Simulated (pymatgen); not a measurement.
# Replacing Cu by Au in Sc₂Cu₂O₅: what the powder lines tell

Sc₂Cu₂O₅ in the monoclinic space group Pm; a = 5.679 Å, b = 3.420 Å, c = 5.909 Å and β = 106.9° (computed by DFT). Kinematic patterns for X-rays of 0.3542 Å, with 5 %, 10 % and 40 % of the Cu atoms replaced at random by Au. Each pattern is scaled to its strongest line.

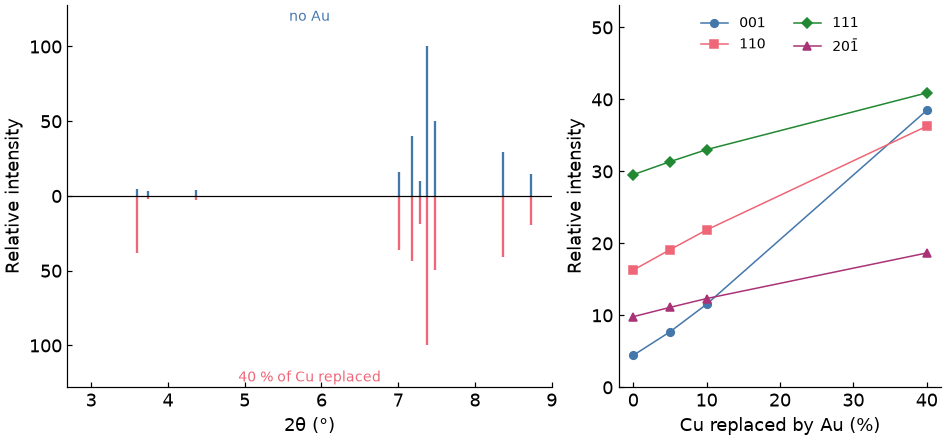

(001) at 3.59° changes most, from 4 % of the strongest line to 38 %. Au has 79 electrons, Cu 29, so the site scatters X-rays more strongly, and lines in which it adds to or cancels the other atoms grow or fade. The cell was kept fixed, so the lines stay where they are; in a real solid solution the lattice constants would change too and shift them. Whether Sc₂Cu₂O₅ takes this structure at room conditions isn't tested here.

Wall times of the underlying runs (pymatgen, X-ray powder pattern, Sc2Cu2O5): 3 runs, 1.5 s each, on 1 thread of Arm Neoverse V1, shared host.
